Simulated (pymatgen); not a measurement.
# NaI seen with X-rays and with neutrons

NaI (space group Pmma, No. 51); a = 4.622 Å, b = 4.270 Å and c = 7.798 Å (computed by DFT). The two patterns below are simulations from the same structure, for Cr Kα radiation (2.2910 Å) and neutrons of 1.225 Å (without magnetic scattering). The axis d doesn’t depend on the wavelength, so lines of the same planes stand at the same place.

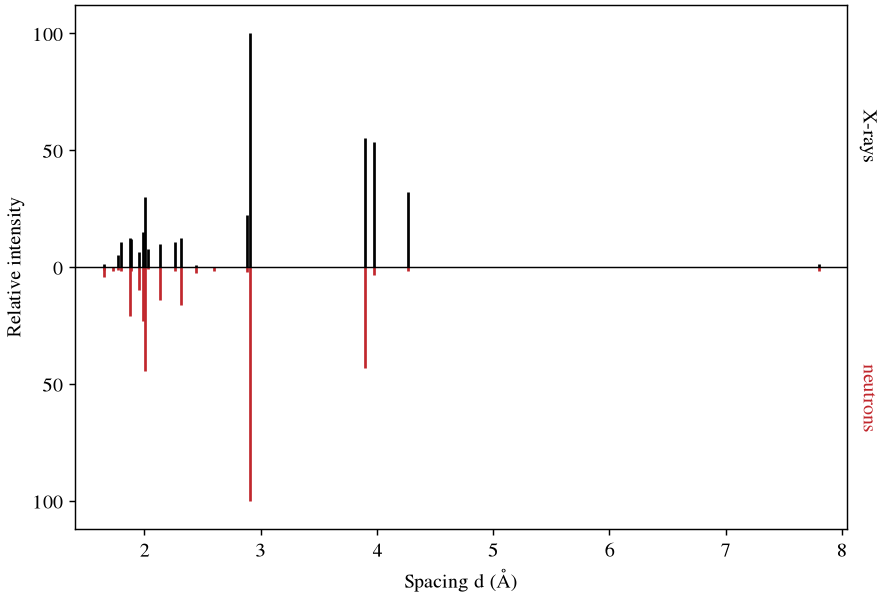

(111), at d = 2.910 Å, is the strongest line with both in the range shown. (101) goes from 54 % with X-rays to 3 % with neutrons. X-rays scatter from electrons, so I with 53 of them outweighs Na with 11, and the atoms' scattering falls off towards small d. Neutrons scatter from nuclei, without such a fall-off, and with scattering lengths that have nothing to do with the number of electrons: 5.3 fm for I and 3.6 fm for Na. Both patterns are scaled to their strongest line in the range shown, and some weak lines are left out. This is not the usual form of NaI, which has the space group Fm3̄m.

Measured cost of the runs behind these results (pymatgen, NaI), all on 1 thread of Arm Neoverse V2, shared host:

| run | wall time |
| --- | --- |
| X-ray powder pattern | 1.2 s |
| neutron powder pattern | 1.3 s |
